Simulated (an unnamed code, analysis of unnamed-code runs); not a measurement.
# The vacancy V_Ti in K2TiF6 (P-3m1) at charge −1

How does the lattice of K2TiF6 (P-3m1) respond to V_Ti at charge −1, and which states lie at the filling edge? The model is a cell of 54 host atoms with 1 Ti taken out.

Program: the unnamed code. Level of theory: plane-wave PAW DFT, r2SCAN; relaxation and single points of a defect supercell at fixed charge in a uniform background. Results are calculated unless marked as measured.

### Step 1. Set-up

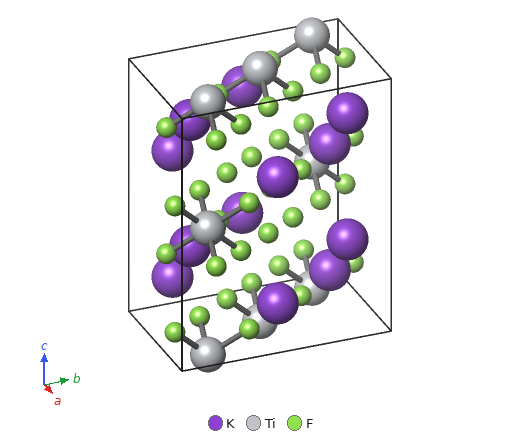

The starting structure, seen slightly off an axis (potassium purple, titanium light grey, fluorine green). Some periodic images of atoms are drawn too.

The cell holds 53 atoms: 12 K, 5 Ti and 36 F. Its edges and angles: a = 9.876 Å, b = 9.876 Å, c = 9.207 Å, α = 90.0°, β = 90.0°, γ = 120.0°. It derives from K2TiF6 (space group P-3m1). Nearest the centre at fractional (0.333, 0.667, 0.500): F48 at 1.87 Å, F14 at 1.87 Å, F46 at 1.87 Å, F16 at 1.87 Å, F52 at 1.87 Å, F11 at 1.87 Å, K32 at 3.57 Å, K1 at 3.57 Å. The cell carries charge −1.

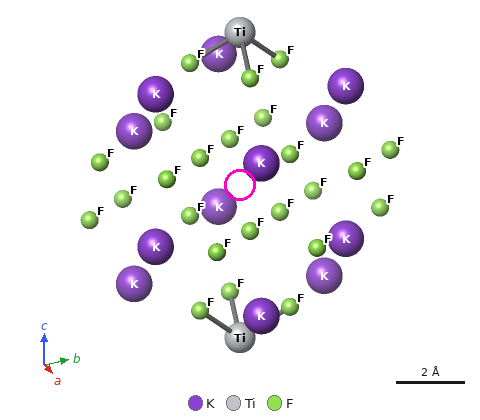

The atoms within 5 Å of the centre. A ring marks the centre wherever it is empty.

Coordinates:

```xyz
53
Lattice="8.5531 4.9381 0.0000 -8.5531 4.9381 0.0000 0.0000 0.0000 9.2071" Properties=species:S:1:pos:R:3 pbc="T T T"
K    -5.7020    3.2921    3.2239
K     0.0000    3.2921    3.2239
K     5.7020    3.2921    3.2239
K    -2.8510    1.6460    1.3797
K     2.8510    1.6460    1.3797
K     0.0000    6.5842    1.3797
Ti    0.0000    0.0000    0.0000
Ti   -2.8510    4.9381    0.0000
Ti    2.8510    4.9381    0.0000
F     1.3483    0.7784    3.5605
F    -1.5027    5.7166    3.5605
F     4.1993    5.7166    3.5605
F    -1.3483    0.7784    3.5605
F    -4.1993    5.7166    3.5605
F     1.5027    5.7166    3.5605
F    -2.8510    3.3812    3.5605
F     2.8510    3.3812    3.5605
F     0.0000    8.3193    3.5605
F     0.0000    1.5569    1.0431
F    -2.8510    6.4950    1.0431
F     2.8510    6.4950    1.0431
F    -4.1993    4.1597    1.0431
F     1.5027    4.1597    1.0431
F     7.2048    4.1597    1.0431
F    -7.2048    4.1597    1.0431
F    -1.5027    4.1597    1.0431
F     4.1993    4.1597    1.0431
K    -5.7020    3.2921    7.8275
K     0.0000    3.2921    7.8275
K     5.7020    3.2921    7.8275
K    -2.8510    1.6460    5.9832
K     2.8510    1.6460    5.9832
K     0.0000    6.5842    5.9832
Ti    0.0000    0.0000    4.6036
Ti    2.8510    4.9381    4.6036
F     1.3483    0.7784    8.1640
F    -1.5027    5.7166    8.1640
F     4.1993    5.7166    8.1640
F    -1.3483    0.7784    8.1640
F    -4.1993    5.7166    8.1640
F     1.5027    5.7166    8.1640
F    -2.8510    3.3812    8.1640
F     2.8510    3.3812    8.1640
F     0.0000    8.3193    8.1640
F     0.0000    1.5569    5.6467
F    -2.8510    6.4950    5.6467
F     2.8510    6.4950    5.6467
F    -4.1993    4.1597    5.6467
F     1.5027    4.1597    5.6467
F     7.2048    4.1597    5.6467
F    -7.2048    4.1597    5.6467
F    -1.5027    4.1597    5.6467
F     4.1993    4.1597    5.6467
```

The host's dielectric constants go in as inputs: (2.35, 2.35, 2.30) for the electrons alone, (9.48, 9.48, 10.72) with the ions, from a response run on this crystal (DFPT, PBEsol) at that run's own cell.

The cell's shortest repeat is 9.2 Å.

The run is spin-polarised, with the moment locked to 1 μB.

### Step 2. Relaxation, r2SCAN

Each atom starts 0.05 Å or so off its site in a random direction: a symmetric start keeps its symmetry, and would miss off-centre moves and Jahn–Teller distortions. Forces are taken at the zone centre alone. The cell holds 1 electron more than the neutral one, with a uniform background that keeps it neutral on the whole. The electron count is odd, so at least one spin is unpaired; this run locks the moment at 1 μB.

qm1_M1.relax_smeared/input.yaml reads:

```yaml
crystal:
  lattice:
    - [8.55307385, 4.93811949, 0.0]
    - [-8.55307385, 4.93811949, 0.0]
    - [0.0, 0.0, 4.60356308]
  atoms:
    - { symbol: K, position: [0.0, 0.66666667, 0.70030452] }
    - { symbol: K, position: [0.33333333, 0.33333333, 0.70030452] }
    - { symbol: K, position: [0.66666667, 0.0, 0.70030452] }
    - { symbol: K, position: [0.0, 0.33333333, 0.29969548] }
    - { symbol: K, position: [0.33333333, 0.0, 0.29969548] }
    - { symbol: K, position: [0.66666667, 0.66666667, 0.29969548] }
    - { symbol: Ti, position: [0.0, 0.0, 0.0] }
    - { symbol: Ti, position: [0.33333333, 0.66666667, 0.0] }
    - { symbol: Ti, position: [0.66666667, 0.33333333, 0.0] }
    - { symbol: F, position: [0.15764019, 0.0, 0.77341388] }
    - { symbol: F, position: [0.49097353, 0.66666667, 0.77341388] }
    - { symbol: F, position: [0.82430686, 0.33333333, 0.77341388] }
    - { symbol: F, position: [0.0, 0.15764019, 0.77341388] }
    - { symbol: F, position: [0.33333333, 0.82430686, 0.77341388] }
    - { symbol: F, position: [0.66666667, 0.49097353, 0.77341388] }
    - { symbol: F, position: [0.17569314, 0.50902647, 0.77341388] }
    - { symbol: F, position: [0.50902647, 0.17569314, 0.77341388] }
    - { symbol: F, position: [0.84235981, 0.84235981, 0.77341388] }
    - { symbol: F, position: [0.15764019, 0.15764019, 0.22658612] }
    - { symbol: F, position: [0.49097353, 0.82430686, 0.22658612] }
    - { symbol: F, position: [0.82430686, 0.49097353, 0.22658612] }
    - { symbol: F, position: [0.17569314, 0.66666667, 0.22658612] }
    - { symbol: F, position: [0.50902647, 0.33333333, 0.22658612] }
    - { symbol: F, position: [0.84235981, 0.0, 0.22658612] }
    - { symbol: F, position: [0.0, 0.84235981, 0.22658612] }
    - { symbol: F, position: [0.33333333, 0.50902647, 0.22658612] }
    - { symbol: F, position: [0.66666667, 0.17569314, 0.22658612] }
  supercell: [1, 1, 2]
  defects: [{ vacancy: 34 }]
total_charge: -1
basis:
  ecutwfc: 500
  xc_grid: 2
hamiltonian:
  xc: r2scan
  pseudopotentials: { kind: paw, paw: { folder: soft_1 } }
kpoints:
  mp_grid: { grid: [1, 1, 1] }
magnetization:
  spin_polarized: true
  initial_magnetization: 1
  spin_locking: { lock_magnetization: hard }
scf:
  occupations: { method: fermi_dirac, width: 0.01 }
  max_iter: 100
output:
  forces: true
  charged_corrections: { epsilon: [2.35, 2.35, 2.3], static_epsilon: [9.48, 9.48, 10.72] }
relax:
  f_tol: 0.01
  max_steps: 80
  random_displacement: { amplitude: 0.05, seed: 1939 }
checkpoint:
  write: "../qm1_M1.relax_smeared.run"
  compress: false
  write_wavefunctions: true
  write_every: 100000
```

Launch:

```
dft run input.yaml --threads 4 --pin off --max-ram 11304MiB --backend cpu --events-out ev --progress --plain --runs-dir out
```

Numbers of over 12 decimals in the logs are rounded to 6 here.

Log:

```text
[... repeated set-up lines and file paths are left out, and long positions are rounded to six places ...]
Warning: This run holds its total moment fixed (magnetization.spin_locking.lock_magnetization: hard) and mixes its density by anderson or broyden (scf.mixing.algorithm, typed or taken by auto). [...]
Engine: dft, aarch64-unknown-linux-gnu
Pseudopotentials: kind: paw
Pseudopotential: K, paw, valence charge 9, recommended cutoff 500 eV (meta_gga), soft_1/K.paw
Pseudopotential: Ti, paw, valence charge 12, recommended cutoff 500 eV (meta_gga), soft_1/Ti.paw
Pseudopotential: F, paw, valence charge 7, recommended cutoff 500 eV (meta_gga), soft_1/F.paw
Functional definition: r2SCAN
  parameter k0 = 0.174
  parameter k1 = 0.065
  parameter a1 = 4.9479
  exchange = r2scan_x(k0 = k0, k1 = k1, a1 = a1)
  correlation = r2scan_c
Crystal: 53 atoms, lattice volume = 777.746 Å³
Basis set: ecut = 500 eV, 19761 PW (Γ), exchange–correlation on 150×150×144 points (8 copies of the dense FFT grid, shifted against one another)
Bands: 264, of which v1, the nominal top of the filled ones, is band 211 counted from 1 (210 counted from 0)
Symmetry: 1 space group operations
k-points: 1
Non-local potential: K, projectors of the file, l = 0: 3, l = 1: 2, l = 2: 2
Non-local potential: Ti, projectors of the file, l = 0: 3, l = 1: 2, l = 2: 3, l = 3: 1
Non-local potential: F, projectors of the file, l = 0: 2, l = 1: 2, l = 2: 1
PAW form: soft (Blöchl's): semilocal exchange-correlation on the pseudo side does not see the compensation charge
PAW frozen core: K, regenerated for the run's functional (the file was generated under x = pbe(κ = 0.804, μ = 0.219515), c = pbe(β = 0.066725))
PAW frozen core: Ti, regenerated for the run's functional (the file was generated under x = pbe(κ = 0.804, μ = 0.219515), c = pbe(β = 0.066725))
PAW frozen core: F, regenerated for the run's functional (the file was generated under x = pbe(κ = 0.804, μ = 0.219515), c = pbe(β = 0.066725))
PAW one-centre angular grid: K, 302 points (default); XC on 160 Gauss nodes
PAW one-centre angular grid: Ti, 590 points (default); XC on 160 Gauss nodes
PAW one-centre angular grid: F, 302 points (default); XC on 160 Gauss nodes
Initial density: superposition of atomic densities (chi_scale 0.1, normalization cell, long waves kept (reshape's long-wave potential 0.42 eV rms))
Starting moments: Σ|m| = 1 μB on 53 of 53 sites
Initial wavefunctions: pseudopotential atomic-orbital guess
Functional: x = r2scan, c = r2scan; τ floored in thin density (d = 2e-4 eV/Å³)
SCF iter   1: F=—  HF=-60261.206385 eV  |F-HF|=—  |Δ(HF+E_count)|=         —  Δρ=6.10e-2 (↑5.73e-2 ↓6.10e-2)  dr2=1.04e2  dr2_τ=5.62e-1  dr2_m=8.78e-1  M=1.000 μB ∫|m|=1.933 μB  β_m=1.00  ethr=3.10e-3  ⟨swp⟩=6.0  Hψ=2010  notcnv=0  defer=48
preconditioner: auto → Resta (q_TF=auto, 2.463 Å⁻¹)  ε∞=4.8  [insulator: Δε(μ)=0.074 eV  Ē_g=11.729 eV  σ=0.010 eV  W_gap=0.95  n_scr=198 (ndim 8)  ℏωp=22.9 eV  f_vac=0.001  D(μ)=4.99/eV (n_scr^D=20)  ε∞_Penn≈4.8]
spin=Collinear: Resta preconditioning applied to the charge; magnetization (m = ρ↑ − ρ↓) channel mixes plain (no charge-response kernel on spin).
SCF iter   2: F=—  HF=-60234.878138 eV  |F-HF|=—  |Δ(HF+E_count)|=    2.63e1  Δρ=2.64e-2 (↑2.56e-2 ↓2.64e-2)  dr2=3.04e1  dr2_τ=3.10e-1  dr2_m=3.44e-2  M=1.000 μB ∫|m|=2.120 μB  β_m=1.00  ethr=3.10e-3  ⟨swp⟩=3.0  Hψ=959  notcnv=0  defer=80  κ⁻¹=1.0e0(r=1)
SCF iter   3: F=—  HF=-60234.917187 eV  |F-HF|=—  |Δ(HF+E_count)|=   3.90e-2  Δρ=1.29e-2 (↑1.29e-2 ↓1.28e-2)  dr2=8.17e0  dr2_τ=3.29e-2  dr2_m=1.57e-2  M=1.000 μB ∫|m|=2.171 μB  β_m=1.00  ethr=3.10e-3  ⟨swp⟩=2.0  Hψ=1016  notcnv=0  defer=80  κ⁻¹=3.4e-2(r=2)
SCF iter   4: F=—  HF=-60241.653057 eV  |F-HF|=—  |Δ(HF+E_count)|=    6.74e0  Δρ=9.03e-3 (↑8.58e-3 ↓9.03e-3)  dr2=3.10e0  dr2_τ=1.83e-2  dr2_m=5.95e-2  M=1.000 μB ∫|m|=2.258 μB  β_m=1.00  ethr=1.94e-3  ⟨swp⟩=2.0  Hψ=920  notcnv=0  defer=80  κ⁻¹=1.3e-2(r=3)
SCF iter   5: F=—  HF=-60243.228241 eV  |F-HF|=—  |Δ(HF+E_count)|=    1.58e0  Δρ=7.67e-3 (↑6.46e-3 ↓7.67e-3)  dr2=8.88e-1  dr2_τ=1.28e-2  dr2_m=4.84e-2  M=1.000 μB ∫|m|=2.576 μB  β_m=1.00  ethr=7.36e-4  ⟨swp⟩=3.0  Hψ=960  notcnv=0  defer=80  κ⁻¹=2.5e-3(r=4)
SCF iter   6: F=—  HF=-60243.358774 eV  |F-HF|=—  |Δ(HF+E_count)|=   1.31e-1  Δρ=5.58e-3 (↑5.07e-3 ↓5.58e-3)  dr2=4.67e-1  dr2_τ=6.27e-3  dr2_m=1.89e-2  M=1.000 μB ∫|m|=2.758 μB  β_m=1.00  ethr=2.11e-4  ⟨swp⟩=2.0  Hψ=932  notcnv=0  defer=80  κ⁻¹=1.3e-3(r=5)
SCF iter   7: F=—  HF=-60243.897067 eV  |F-HF|=—  |Δ(HF+E_count)|=         —  Δρ=9.48e-3 (↑8.50e-3 ↓9.48e-3)  dr2=3.40e-1  dr2_τ=1.21e-2  dr2_m=2.81e-1  M=1.000 μB ∫|m|=3.110 μB  β_m=1.00  ethr=1.11e-4  ⟨swp⟩=2.5  Hψ=854  notcnv=0  defer=80  κ⁻¹=1.3e-3(r=5)
SCF iter   8: F=—  HF=-60243.802129 eV  |F-HF|=—  |Δ(HF+E_count)|=   9.49e-2  Δρ=3.04e-3 (↑2.72e-3 ↓3.04e-3)  dr2=6.34e-2  dr2_τ=1.96e-3  dr2_m=3.43e-2  M=1.000 μB ∫|m|=3.139 μB  β_m=1.00  ethr=1.19e-5  ⟨swp⟩=3.0  Hψ=1020  notcnv=0  defer=86  κ⁻¹=1.3e-3(r=5)
SCF iter   9: F=—  HF=-60243.809012 eV  |F-HF|=—  |Δ(HF+E_count)|=   6.88e-3  Δρ=2.29e-3 (↑1.87e-3 ↓2.29e-3)  dr2=5.28e-2  dr2_τ=6.78e-4  dr2_m=9.61e-3  M=1.000 μB ∫|m|=3.156 μB  β_m=1.00  ethr=1.19e-5  ⟨swp⟩=3.0  Hψ=849  notcnv=0  defer=86  κ⁻¹=3.6e-4(r=6)
[...]
relax step  10: F+E_penalty+E_count = -60246.13532352 eV  Δ(F+E_penalty+E_count) = -5.257e-3 eV  max|allowed force component| = 1.345e-2 eV/Å  Δτ_max = 0.0368 Å  (11 SCF iters, dr2 threshold 9.09e-7 eV, accepted)
[...]
relax step  11: F+E_penalty+E_count = -60246.13579959 eV  Δ(F+E_penalty+E_count) = -4.761e-4 eV  max|allowed force component| = 2.496e-3 eV/Å  Δτ_max = 0.0122 Å  (11 SCF iters, accepted)
NSCF: frozen V_eff on 1 k-points
the band table was solved once a step of the walk had ended and its energy, with any forces and stress, was formed, with the checks that follow a solve (2057 applications of the Hamiltonian). They found nothing against the state; [...]
iter 1 solved again at ethr=3.86e-12 eV; its pass at ethr=3.10e-3 eV (dr2=1.62e-8 eV) is discarded
SCF iter   1: F=—  HF=-60246.135800 eV  |F-HF|=—  |Δ(HF+E_count)|=         —  Δρ=1.03e-6 (↑1.03e-6 ↓9.92e-7)  dr2=1.71e-8  dr2_τ=4.29e-10  dr2_m=1.17e-10  M=1.000 μB ∫|m|=3.281 μB  β_m=1.00  ethr=3.86e-12  ⟨swp⟩=2.0  Hψ=1565  notcnv=0
SCF iter   2: F=-60246.135800 eV  HF=-60246.135800 eV  |F-HF|=2.31e-9  |Δ(HF+E_count)|=  5.17e-10  Δρ=8.98e-7 (↑7.16e-7 ↓8.98e-7)  dr2=1.58e-8  dr2_τ=2.06e-10  dr2_m=2.90e-10  M=1.000 μB ∫|m|=3.281 μB  ethr=3.86e-12  ⟨swp⟩=1.0  Hψ=1166  notcnv=0
SCF 12 converged in 2 iterations: F = -60246.135800 eV  dr2 = 1.58e-8
NSCF: frozen V_eff on 1 k-points
the band table was solved once a step of the walk had ended and its energy, with any forces and stress, was formed, with the checks that follow a solve (1601 applications of the Hamiltonian). They found nothing against the state; [...]
SCF converged after 2 iterations
Stability not checked: this state was not tested for a lower state beside it, because the mixer in use, unlike msr1, does not test its closes by its own steps (another_mixer; see scf.mixing.algorithm and scf.lower_state_search)
Magnetization: 1.0000 μB (211.0000 up, 210.0000 down)
Absolute magnetization: 3.2880 μB (∫|ρ↑−ρ↓|, with the PAW one-centre terms)
Spin contamination: 1.0149 ħ² per cell (⟨S²⟩ above its minimum at these occupations)
Per-site moments (μB) at R_I (Å): [(0.00166667, 1.068260), (-0.00181179, 1.041282), (0.000197328, 1.080766), [... 50 left out ...]
Free energy (F): -60246.135800 eV
Harris-Foulkes:  -60246.135800 eV  (|F-HF|=2.31e-9)
Internal energy: -60246.135800 eV  (E = F + TS)
E sigma→0 (E₀):  -60246.135800 eV
Fermi energy:    2.840736 (↑ 2.701549, ↓ 2.929817) eV
--- Per-component energies (eV) ---
  E_band       = -4269.527446
  E_kinetic    = 11612.383556
  E_local      = -35911.771142  (includes V_loc(G=0)·N_el)
  E_nonlocal   = 3546.003728
  E_hartree    = 13513.366298
  E_xc         = -4941.162686
  E_vxc        = -7115.954471  (∫ρ·V_xc dr)
  E_paw        = -22155.607370  (= ΣΔE_a)
  E_vpaw       = -3916.150806  (= ΣTr[D̂ρ^β])
  E_aug_tail   = 0.010243  (compensation charges beyond the density's cutoff)
  E_vtau       = 489.218942  (kinetic-family band-sum trace: ∫τ·v_τ [+ j·A + Jᵃ·Aᵃ] dr)
  E_ewald      = -25904.606821
  E_core_change = -4.751606  (= ΣΔE_core)
  E_smearing   = -0.000000  (= −TS)
  E_closure    = 0.000000  (closes the sum)
  E_deformation_potential = -12.822391  (in the stress; not in F)
  Σ components = -60246.135800   (vs F -60246.135800, Δ=0.00e0)
--- Forces (eV/Å), atoms counted from 1 ---
  atom   1  K      0.00012284     0.00115661     0.00175303
  atom   2  K      0.00024725     0.00005649     0.00135233
  atom   3  K     -0.00113471    -0.00128092    -0.00040774
  [... 7 atoms left out ...]
  atom  11  F      0.00060923     0.00200306    -0.00019187
  [... 2 atoms left out ...]
  atom  14  F     -0.00036882     0.00060427    -0.00240536
  [... 1 atom left out ...]
  atom  16  F     -0.00064326    -0.00033795    -0.00015976
  [... 14 atoms left out ...]
  atom  31  K     -0.00021041    -0.00185411     0.00077783
  atom  32  K     -0.00023971    -0.00063227    -0.00118532
  [... 13 atoms left out ...]
  atom  46  F      0.00085927     0.00059275     0.00074972
  [... 1 atom left out ...]
  atom  48  F      0.00135421    -0.00124677     0.00207129
  [... 3 atoms left out ...]
  atom  52  F     -0.00018862    -0.00201480     0.00017097
  [... 1 atom left out ...]
  max |Σ_I F_I| component: 3.80e-3 eV/Å
--- Charged-cell corrections in eV (Makov–Payne, q = -1.000 e, ε = [9.480, 9.480, 10.720]) ---
  F (periodic)     = -60246.135800  (uncorrected; the corrections below are reported, never added to it)
  E_corr1          = +0.226522  (monopole, q²α_M/2ε̄L, of the cell on which ε is isotropic)
  F Makov-Payne    = -60245.909277  (F + E_corr1; no measured alignment; for a localised charge, not one spread in a band: unchecked)
  no potential alignment in this run, which stands beside a crystal: run the host's input off dft write-host-input, and read the two finished runs by dft place-levels (neither reads a slab, a wire or a sheet, whose cell leaves a vacuum)
--- Band table (eV) ---
  k-point 0 ↑: bands = ["-56.7435", "-56.7194", "-56.7072", "-56.6460", [... 256 left out ...] "13.1845", "13.3186", "13.3355", "13.3711"]
  k-point 0 ↓: bands = ["-56.7428", "-56.7194", "-56.7072", "-56.6456", [... 256 left out ...] "13.1957", "13.3211", "13.3329", "13.3819"]
--- Relaxed structure (11 steps of the walk, 10 accepted, 0 SCFs on fresh bases) ---
  F+E_penalty+E_count = -60246.13579959 eV   max|allowed force component| = 2.496e-3 eV/Å
  atoms:
    - { symbol: K, position: [0.005278, 0.671837, 0.344937] }
    - { symbol: K, position: [0.340000, 0.325769, 0.351923] }
    - { symbol: K, position: [0.596610, -0.074573, 0.392371] }
    [... 7 atoms left out ...]
    - { symbol: F, position: [0.457007, 0.618923, 0.351767] }
    [... 2 atoms left out ...]
    - { symbol: F, position: [0.298409, 0.837689, 0.420218] }
    [... 1 atom left out ...]
    - { symbol: F, position: [0.222696, 0.505623, 0.359110] }
    [... 14 atoms left out ...]
    - { symbol: K, position: [0.076010, 0.404887, 0.606961] }
    - { symbol: K, position: [0.329343, -0.004039, 0.654367] }
    [... 13 atoms left out ...]
    - { symbol: F, position: [0.495334, 0.778206, 0.640147] }
    [... 1 atom left out ...]
    - { symbol: F, position: [0.163488, 0.702930, 0.579163] }
    [... 3 atoms left out ...]
    - { symbol: F, position: [0.382285, 0.543894, 0.647670] }
    [... 1 atom left out ...]
```

Elapsed: 6 min, on 4 threads of Arm Neoverse V1, shared host; peak memory 2.1 GiB; 23 min of CPU time.

The steps of the relaxation:

| step | energy less that of the first step (eV) | largest force component (eV/Å) |
| --- | --- | --- |
| 1 | 0.0000 | 2.0737 |
| 2 | -1.1964 | 1.3215 |
| 3 | -1.6066 | 0.4029 |
| 4 | -1.8027 | 0.4641 |
| 5 | -2.0421 | 0.5253 |
| 6 | -2.2193 | 0.2887 |
| 7 | -2.2476 | 0.6163 |
| 8 | -2.1712 | 0.3653 |
| 9 | -2.2951 | 0.1206 |
| 10 | -2.3003 | 0.0135 |
| 11 | -2.3008 | 0.0025 |

Relaxation step 8 was tried and not accepted.

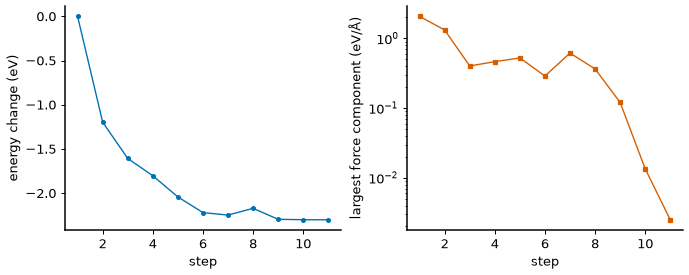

Energy and largest force along the relaxation.

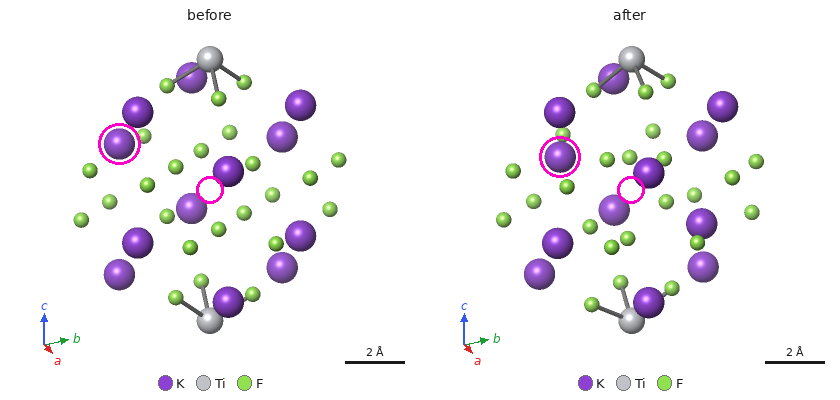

Before and after: the atoms that start within 5 Å of the centre. K31, which moves most, is ringed if it is among them. A ring with no atom in it marks the empty centre.

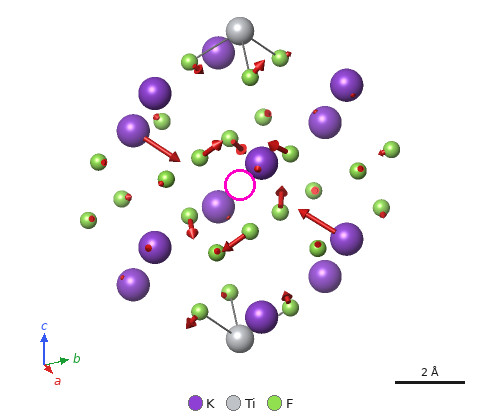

Displacements in the relaxation from the typed sites near the centre, exaggerated, the mean shift taken out; the longest in the cell stands for 0.82 Å. A ring marks the centre wherever it is empty.

The atoms that moved most (Å, from the sites as typed, ahead of the random displacement, the mean shift of all atoms taken out):

| atom | dx | dy | dz | length |
| --- | --- | --- | --- | --- |
| K31 | 0.036 | 0.723 | -0.392 | 0.823 |
| K3 | 0.036 | -0.720 | 0.392 | 0.820 |
| F46 | 0.429 | -0.212 | 0.250 | 0.540 |
| F16 | 0.429 | 0.209 | -0.251 | 0.539 |
| F48 | -0.417 | 0.113 | -0.311 | 0.533 |
| F52 | 0.118 | 0.408 | 0.320 | 0.532 |
| F14 | -0.416 | -0.112 | 0.312 | 0.532 |
| F11 | 0.115 | -0.409 | -0.319 | 0.531 |

The largest force component ends at 0.0025 eV/Å, within the tolerance of 0.01 eV/Å. The energy fell by 2.30 eV, counted from the randomly displaced start.

Neighbours of the ideal centre at the end:

| atom | distance (Å) |
| --- | --- |
| F16 | 1.915 |
| F46 | 1.917 |
| F48 | 2.018 |
| F14 | 2.023 |
| F52 | 2.034 |
| F11 | 2.038 |
| K31 | 2.746 |
| K3 | 2.762 |

Among the atoms that came to bonding distance: F14–F48 1.98 Å (from 2.60).

(Part 1 of 2 ends here.)

[Logs are printed without paths, hosts, clocks, repeated set-up lines and the standing remarks that a program may print on its own settings, such as how far it seeks lower states.]

[Hosts, paths, dates, database ids (printed as entryN), source tags and the programs' standing remarks are cut or masked in the printed files.]

[A defect's name tells the site on which it was built; relaxed atoms can leave that site.]

[For some hosts the program warned that the k-mesh of the response run may be too coarse for force constants and the static dielectric constant; such warnings are not shown here.]
